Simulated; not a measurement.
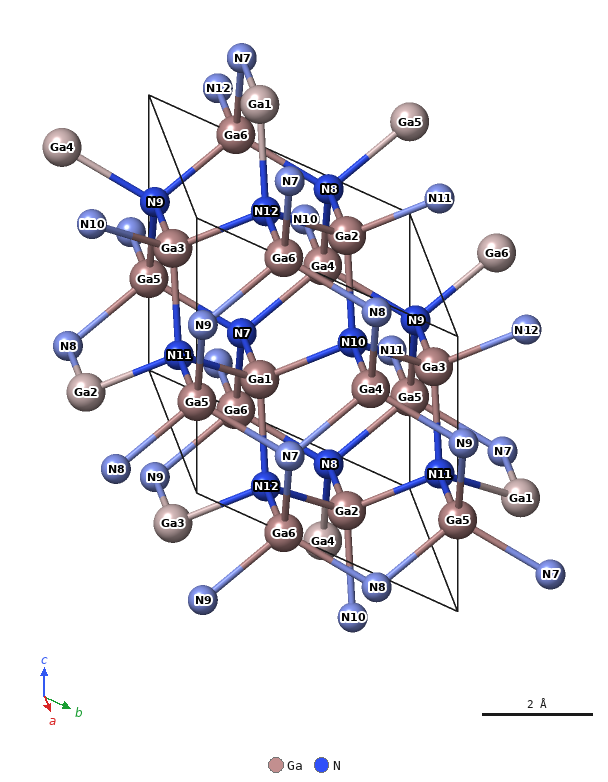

Fig. 1: The structure (ball-and-stick view of the cell of the calculation, seen at an oblique angle; neighbours outside the cell are drawn fainter; atoms are numbered from 1 in the order of the input). An atom can appear more than once, as a periodic image. Near neighbours in the periodic cell (some may lie outside the picture): Ga has 4 N at 1.97 to 1.98 Å; N has 4 Ga at 1.97 to 1.98 Å.

**GaN: single-point calculation**

GaN (P6₃mc, 12 atoms in the cell), computed with DFT PBE, scalar-relativistic, plane waves, PAW, no spin polarisation.

The structure derives from a Materials Project entry. It belongs to a series of runs on one base structure; here: band edges sought over the zone. Figures and captions count atoms from 1; the log counts them from 0 in places.

**Input file**
```yaml
crystal:
  lattice:
    - [0.0, 0.0, -5.2431684113]
    - [-4.8275562239, -2.7871908855, 0.0]
    - [-1.0e-10, 5.5743817708, 0.0]
  atoms:
    - { symbol: Ga, position: [0.5008651367, 0.3333333333, 0.3333333333] }
    - { symbol: Ga, position: [0.5008651367, 0.6666666667, 0.0] }
    - { symbol: Ga, position: [0.5008651367, 0.0, 0.6666666667] }
    - { symbol: Ga, position: [0.0008651367, 0.6666666667, 0.6666666667] }
    - { symbol: Ga, position: [0.0008651367, 0.0, 0.3333333333] }
    - { symbol: Ga, position: [0.0008651367, 0.3333333333, 0.0] }
    - { symbol: "N", position: [0.1241348633, 0.3333333333, 0.3333333333] }
    - { symbol: "N", position: [0.1241348633, 0.6666666667, 0.0] }
    - { symbol: "N", position: [0.1241348633, 0.0, 0.6666666667] }
    - { symbol: "N", position: [0.6241348633, 0.6666666667, 0.6666666667] }
    - { symbol: "N", position: [0.6241348633, 0.0, 0.3333333333] }
    - { symbol: "N", position: [0.6241348633, 0.3333333333, 0.0] }
basis:
  ecutwfc: 420
kpoints:
  mp_grid: { grid: [8, 12, 12] }
  band_path: { path: [VBM, CBM], npoints: 2 }
hamiltonian:
  xc: pbe
scf:
  occupations: { method: gaussian, width: 0.1 }
output:
  forces: true
  stress: true
  eigenvalues: true
checkpoint:
  read: start.run
  write: ck
  compress: false
  write_wavefunctions: false
  write_every: 100000
```

Hardware: 2 threads of Intel Xeon (Granite Rapids), 192 GiB of memory available, shared host.

Launch command:
```bash
dft run input.yaml --threads 2 --pin off --max-ram 5120MiB --backend cpu --events-out ev --progress --plain --runs-dir out
```

**The program's output**
```
Engine: dft, x86_64-unknown-linux-gnu
Pseudopotentials: kind: paw
Pseudopotential: Ga, paw, valence charge 13, recommended cutoff 420 eV (normal), Ga.paw
Pseudopotential: N, paw, valence charge 5, recommended cutoff 420 eV (normal), N.paw
Functional definition: PBE
  parameter kappa = 0.804
  parameter beta = 0.06672455060314922
  exchange = pbe_x(kappa = kappa, mu = beta*pi^2/3)
  correlation = pbe_c(beta = beta)
Crystal: 12 atoms, lattice volume = 141.097 Å³
Basis set: ecut = 420 eV, 2777 PW (Γ), exchange–correlation on 72×80×80 points (8 copies of the dense FFT grid, shifted against one another)
Bands: 66, of which v1, the nominal top of the filled ones, is band 54 counted from 1 (53 counted from 0)
Symmetry: 36 space group operations
Space group: P63mc (ITA 186), of the structure as read, at distance tolerance 5.2e-5 Å
k-points: 95 of 1152 (time reversal used)
Non-local potential: Ga, projectors of the file, l = 0: 2, l = 1: 2, l = 2: 3, l = 3: 1
Non-local potential: N, projectors of the file, l = 0: 2, l = 1: 2, l = 2: 1
PAW form: soft (Blöchl's): semilocal exchange-correlation on the pseudo side does not see the compensation charge
PAW one-centre angular grid: Ga, 590 points (default); XC on 64 Gauss nodes
PAW one-centre angular grid: N, 110 points (default); XC on 64 Gauss nodes
Initial density: read from a saved state, or passed on in memory by an earlier SCF of this step, an earlier step, the calling program or the single point that the run made first
Initial wavefunctions: pseudopotential atomic-orbital guess
Functional: x = pbe(κ = 0.804, μ = 0.2195149727645171), c = pbe(β = 0.06672455060314922)
iter 1 solved again at ethr=2.80e-8 eV; its pass at ethr=3.10e-3 eV (dr2=3.02e-5 eV) is discarded
SCF iter   1: F=—  HF=-25007.512451 eV  |F-HF|=—  |Δ(HF+E_count)|=         —  Δρ=3.31e-7  dr2=7.78e-11  ethr=2.80e-8  ⟨swp⟩=3.0  Hψ=39667  notcnv=0
eigensolver tolerance schedule: the retry pair's looser diagonalisation over-reported the residual by 388488.32 of it (diagonalisation noise at an unbounded share of the residual, at the tolerance the schedule requests for it); recorded, not acted on — ethr = c·dr2/N_el stays at c = 1.0e-1
preconditioner: auto → Resta (q_TF=auto, 2.609 Å⁻¹)  ε∞=4.9  [insulator: Δε(μ)=1.710 eV  Ē_g=16.382 eV  σ=0.100 eV  W_gap=1.00  n_scr=46 (ndim 8)  ℏωp=32.5 eV  f_vac=0.011  D(μ)=0.00/eV (n_scr^D=0)  ε∞_Penn≈4.9]
SCF iter   2: F=-25007.512451 eV  HF=-25007.512451 eV  |F-HF|=4.00e-11  |Δ(HF+E_count)|=   2.36e-9  Δρ=2.38e-7  dr2=6.28e-11  ethr=1.00e-12  ⟨swp⟩=7.0  Hψ=22428  notcnv=0
SCF 1 converged in 2 iterations: F = -25007.512451 eV  dr2 = 6.28e-11
  greatest PAW one-centre occupation: 0.995 electrons in one spin orbital (limit 2), on the Ga atom at site 5 (counted from 0), in its partial waves of l = 2
NSCF: frozen V_eff on 28 k-points
NSCF: frozen V_eff on 28 k-points
NSCF: frozen V_eff on 28 k-points
NSCF: frozen V_eff on 4 k-points
NSCF: frozen V_eff on 3 k-points
NSCF: frozen V_eff on 3 k-points
NSCF: frozen V_eff on 3 k-points
NSCF: frozen V_eff on 3 k-points
NSCF: frozen V_eff on 3 k-points
NSCF: frozen V_eff on 3 k-points
SCF converged after 2 iterations
Free energy (F): -25007.512451 eV
Harris-Foulkes:  -25007.512451 eV  (|F-HF|=4.00e-11)
Internal energy: -25007.512451 eV  (E = F + TS)
E sigma→0 (E₀):  -25007.512451 eV
Fermi energy:    10.118333 eV
--- Per-component energies (eV) ---
  E_band       = -72.292763
  E_kinetic    = 1476.551533
  E_local      = -11848.994911  (includes V_loc(G=0)·N_el)
  E_nonlocal   = 2846.012697
  E_hartree    = 5440.960319
  E_xc         = -770.413138
  E_vxc        = -801.681306  (∫ρ·V_xc dr)
  E_paw        = -12722.858217  (= ΣΔE_a)
  E_vpaw       = -2626.101304  (= ΣTr[D̂ρ^β])
  E_aug_tail   = 0.000471  (compensation charges beyond the density's cutoff)
  E_ewald      = -9428.771207
  E_smearing   = -0.000000  (= −TS)
  E_closure    = 0.000000  (closes the sum)
  Σ components = -25007.512451   (vs F -25007.512451, Δ=0.00e0)
--- Forces (eV/Å), atoms counted from 1 ---
  atom   1  Ga     0.00000000    -0.00000000     0.00010029
  atom   2  Ga     0.00000000    -0.00000000     0.00010029
  atom   3  Ga     0.00000000    -0.00000000     0.00010029
  atom   4  Ga    -0.00000000    -0.00000000     0.00010029
  atom   5  Ga    -0.00000000    -0.00000000     0.00010029
  atom   6  Ga    -0.00000000     0.00000000     0.00010029
  atom   7  N     -0.00000000     0.00000000    -0.00009981
  atom   8  N     -0.00000000     0.00000000    -0.00009981
  atom   9  N     -0.00000000     0.00000000    -0.00009981
  atom  10  N      0.00000000    -0.00000000    -0.00009981
  atom  11  N      0.00000000    -0.00000000    -0.00009981
  atom  12  N      0.00000000    -0.00000000    -0.00009981
  max |Σ_I F_I| component: 2.90e-6 eV/Å
--- Stress (GPa, compression-positive) ---
        0.005663       0.000000       0.000000
        0.000000       0.005663      -0.000000
        0.000000       0.000000       0.005891
  P = ⅓ Tr σ = 0.0057 GPa (0.057 kbar)
--- Band table (eV; the first three rows and the last of 95) ---
  k-point 0: bands = ["-6.4724", "-5.6707", "-5.5630", "-5.5630", "-5.5630", "-5.5630", "-4.2031", "-4.1893", "-4.1893", "-4.1891", "-4.1891", "-4.1339", "-4.1339", "-4.0012", "-4.0012", "-4.0012", "-4.0012", "-3.9881", "-3.9881", "-3.9737", "-3.9737", "-3.9737", "-3.9737", "-3.9608", "-3.9608", "-3.9311", "-3.9311", "-3.8891", "-3.8891", "-3.8714", "-3.8714", "-2.6169", "-2.1929", "-2.1929", "-2.1929", "-2.1929", "2.4006", "4.0086", "4.0086", "4.0086", "4.0086", "4.1774", "4.1774", "6.3924", "6.3924", "6.3924", "6.3924", "6.6377", "6.6377", "8.2653", "8.2653", "9.2247", "9.2609", "9.2609", "10.9713", "13.3283", "14.4430", "14.4430", "16.7963", "16.7963", "16.7963", "16.7963", "17.5588", "17.5588", "18.2815", "18.9262"]
  k-point 1: bands = ["-6.4507", "-5.6654", "-5.5848", "-5.5835", "-5.5484", "-5.5481", "-4.2018", "-4.1870", "-4.1868", "-4.1860", "-4.1805", "-4.1316", "-4.1296", "-4.0260", "-4.0200", "-3.9928", "-3.9903", "-3.9896", "-3.9843", "-3.9804", "-3.9780", "-3.9688", "-3.9682", "-3.9625", "-3.9611", "-3.9256", "-3.9248", "-3.8877", "-3.8870", "-3.8750", "-3.8709", "-2.6010", "-2.3649", "-2.3268", "-2.1013", "-2.0709", "2.4327", "3.7207", "3.8444", "3.9754", "4.1325", "4.4174", "4.4811", "6.0573", "6.1105", "6.6466", "6.7169", "6.7251", "6.7544", "8.0884", "8.2142", "9.0026", "9.2049", "9.2399", "11.2141", "13.4857", "14.5040", "14.5087", "16.5130", "16.5236", "16.9151", "16.9514", "17.4270", "17.4291", "18.2367", "18.7922"]
  k-point 2: bands = ["-6.3881", "-5.6507", "-5.6162", "-5.6080", "-5.5394", "-5.5393", "-4.1946", "-4.1808", "-4.1791", "-4.1771", "-4.1575", "-4.1250", "-4.1161", "-4.0573", "-4.0402", "-3.9993", "-3.9958", "-3.9916", "-3.9899", "-3.9814", "-3.9712", "-3.9674", "-3.9641", "-3.9633", "-3.9618", "-3.9140", "-3.9132", "-3.8849", "-3.8848", "-3.8800", "-3.8694", "-2.6090", "-2.5543", "-2.4547", "-2.0776", "-1.9824", "2.5279", "3.4455", "3.7077", "4.0340", "4.1779", "4.8140", "4.9222", "5.6927", "5.9017", "6.8421", "6.9440", "7.0451", "7.0661", "7.6328", "8.0219", "8.5007", "9.1378", "9.1655", "11.7162", "13.8908", "14.6633", "14.7036", "16.1102", "16.1487", "16.5264", "16.9826", "17.1681", "17.3750", "18.0818", "18.3271"]
  k-point 94: bands = ["-5.6209", "-5.6209", "-5.6209", "-5.6209", "-5.6209", "-5.6209", "-4.1303", "-4.1303", "-4.1303", "-4.1303", "-4.1303", "-4.1303", "-4.0571", "-4.0571", "-4.0571", "-4.0571", "-4.0571", "-4.0571", "-3.9625", "-3.9625", "-3.9625", "-3.9625", "-3.9625", "-3.9625", "-3.8931", "-3.8931", "-3.8931", "-3.8931", "-3.8931", "-3.8931", "-3.0031", "-3.0031", "-3.0031", "-3.0031", "-3.0031", "-3.0031", "3.8928", "3.8928", "3.8928", "3.8928", "3.8928", "3.8928", "7.2480", "7.2480", "7.2480", "7.2480", "7.2480", "7.2480", "7.6962", "7.6962", "7.6962", "7.6962", "7.6962", "7.6962", "14.0288", "14.0288", "14.0288", "14.0288", "14.0288", "14.0288", "16.8516", "16.8516", "16.8516", "16.8516", "16.8516", "16.8516"]
```

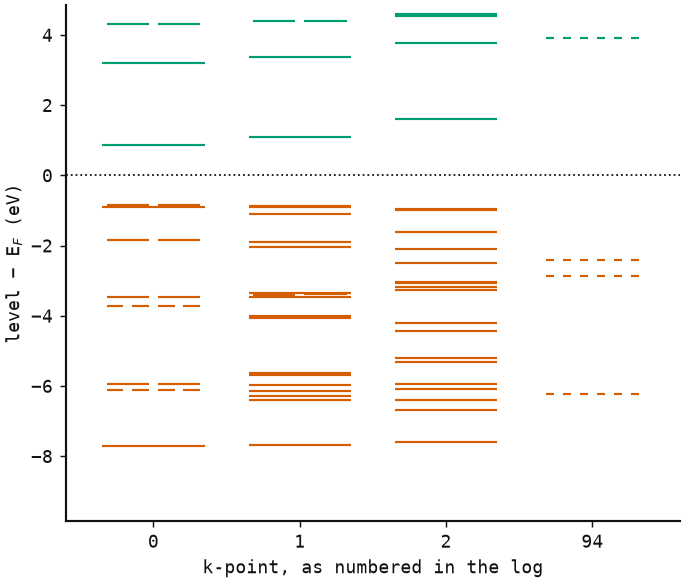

Fig. 2: Kohn–Sham levels near the Fermi level (dotted) at the few k-points that the log prints; levels within 0.02 eV of each other stand side by side. Among these points the highest filled and lowest empty levels are 1.71 eV apart, which is the gap on the mesh.

**Results in brief**

```csv
quantity,value
outcome,converged
space group (tolerance 0.01 Å),P6₃mc (186)
electrons treated,108
free energy,−25007.5125 eV
Fermi energy,10.118 eV
gap on the k-point mesh,1.71 eV
gap on the band path,1.71 eV
pressure,0.01 GPa
largest force (length of the vector),under 0.001 eV/Å
wall time,31 s (CPU time 60 s)
peak memory,0.86 GiB
```
